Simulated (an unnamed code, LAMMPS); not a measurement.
# Settings and their price: aqueous Mg2+ and Br-, 5.4 mol of salt per kg of water at 330 K (168 atoms)

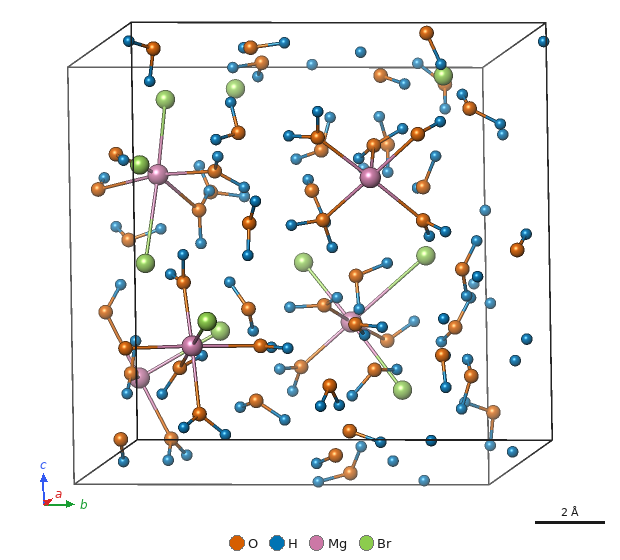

The cell (oxygen orange, hydrogen blue, magnesium pink, bromine green). Bonds to atoms that aren't drawn are left out. Some periodic images of atoms are drawn too.

Density of this cell: 1.69 g/cm³. The cell holds 168 atoms: 51 O, 102 H, 5 Mg and 10 Br. Cell: a = 12.174 Å, b = 12.174 Å, c = 12.174 Å, α = 90.0°, β = 90.0°, γ = 90.0°. 51 H2O, 5 Mg2+, 10 Br- placed at random, at 1.69 g/cm³; overlaps pushed apart, then 10 ps at 420 K with divalent ions of Li, Roberts, Chakravorty and Merz (J. Chem. Theory Comput. 9, 2733 (2013)); Joung-Cheatham ions (J. Phys. Chem. B 112, 9020 (2008)); SPC/E water (Berendsen, Grigera and Straatsma, J. Phys. Chem. 91, 6269 (1987)). Snapshot after 20 ps at 330 K and fixed volume.

Geometry: as built.

Reference run: Kohn-Sham DFT, PBE+D3(BJ), PAW (set soft_2), plane waves (unnamed code), cutoff 420 eV, Γ point, gaussian smearing of 0.05 eV.

```
r.m.s. force component                           : 0.5412 eV/Å
pressure                                         : -1.499 GPa
gap (highest filled to lowest empty level) : 3.436 eV
SCF cycles                                       : 9
time                                             : 14 s on 8 threads of AMD EPYC 7R43, shared host
```

Q: Estimate how much each variant changes the results, and its time and memory.
- cutoff 350 eV
- support functions low
- own harder PAW set (930 eV)
- functional r2SCAN+D3(BJ) (500 eV)
- functional PBE0+D3(BJ)
- dispersion off
- k-mesh 2×2×2
- functional LDA (no dispersion)

Each row is set against the plane-wave reference (Kohn-Sham DFT, PBE+D3(BJ), PAW (set soft_2), plane waves; r.m.s. force component 0.541 eV/Å). Energies are set beside the reference only for runs with its functional, potentials and electron count. The program adds a Pulay correction for the finite basis to its stress, so pressure follows the cutoff otherwise than in a code without one. Times are for 8 threads of AMD EPYC 7R43, shared host. The reference's time includes ELF and grids, which some other runs skip.

| run | Δ force, r.m.s. (meV/Å) | share of r.m.s. force (%) | Δ energy (meV/atom) | Δ pressure (GPa) | Δ gap (eV) | cycles | time | host memory (GiB) |
| --- | --- | --- | --- | --- | --- | --- | --- | --- |
| reference | - | - | - | - | - | 9 | 14 s | 2.6 |
| cutoff 350 eV | 8.75 | 1.62 | 34.0 | 0.0518 | -0.0066 | 9 | 12 s | 2.0 |
| support functions low | 12.3 | 2.27 | -5.38 | -0.0674 | -0.001 | 11 | 94 s | 3.6 |
| own harder PAW set (930 eV) | 11.8 | 2.18 | - | -0.0538 | 0.0045 | 11 | 55 s | 8.5 |
| functional r2SCAN+D3(BJ) (500 eV) | 245 | 45.2 | - | -1.83 | 0.527 | 9 | 27 s | 5.0 |
| functional PBE0+D3(BJ) | 334 | 61.6 | - | -2.15 | 2.05 | 15 | 3.4 min | 6.0 |
| dispersion off | 3.47 | 0.641 | - | 0.873 | 0 | 9 | 15 s | 2.6 |
| k-mesh 2×2×2 | 1.57 | 0.290 | -0.273 | -0.0066 | 0.0011 | 9 | 2.3 min | 12 |
| functional LDA (no dispersion) | 183 | 33.8 | - | -1.48 | -0.333 | 9 | 15 s | 2.4 |

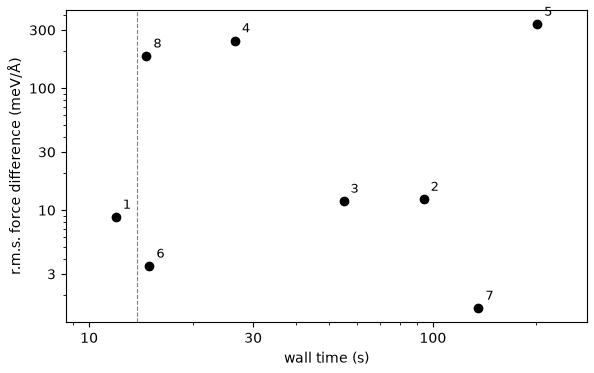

Force difference from the reference against wall time; the dashed line marks the reference's time. Points: 1 cutoff 350 eV; 2 support functions low; 3 own harder PAW set (930 eV); 4 functional r2SCAN+D3(BJ) (500 eV); 5 functional PBE0+D3(BJ); 6 dispersion off; 7 k-mesh 2×2×2; 8 functional LDA (no dispersion).

Among the changes of functional, dispersion, potentials or spin set against this reference, functional PBE0+D3(BJ) moves the forces most, by 334 meV/Å r.m.s. (62 %). Among numerical settings the force difference runs from 1.6 meV/Å (k-mesh 2×2×2) to 12 meV/Å (support functions low). At 168 atoms the run with support functions low takes roughly 6.8 times the time of plane waves (whose run also made extra analyses, so the like-for-like ratio is larger), in 11 SCF cycles against 9. Differences between support functions and plane waves include what basis error the plane-wave run still has. The gap changes by +2.05 eV with PBE0 (besides, the parameters of the dispersion term change with the functional). 

[Logs are printed without paths, hosts, clocks, repeated set-up lines and the standing remarks that a program may print on its own settings, such as how far it seeks lower states.]

[Hosts, paths, dates, database ids (printed as entryN), source tags and the programs' standing remarks are cut or masked in the printed files.]
